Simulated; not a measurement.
# Tl: electron bands, by shell

Tl, hexagonal, space group P6₃/mmc (No. 194); a = 3.456 Å and c = 5.525 Å. Computed with LDA (a plane-wave cutoff of 420 eV and 12 × 12 × 8 k-points). The size of the dots shows how much of each state lies on each shell, as shares of the weight projected on atoms.

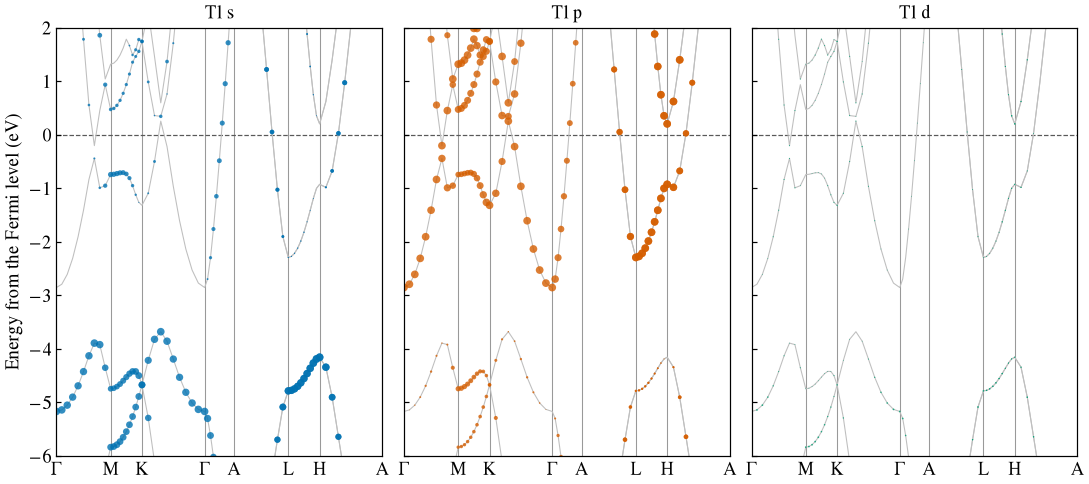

Within 0.3 eV of the Fermi level the states on these lines have 80 % of their weight on Tl p, 18 % on Tl s and 2 % on Tl d. The run leaves out spin–orbit coupling, which for Tl splits and shifts bands noticeably.

Measured cost: 12 s on 2 threads of Arm Neoverse V1, shared host (SCF, bands and DOS, LDA, Tl, 2 atoms, k-mesh 12×12×8, cutoff 420 eV, dense mesh 24×24×12).
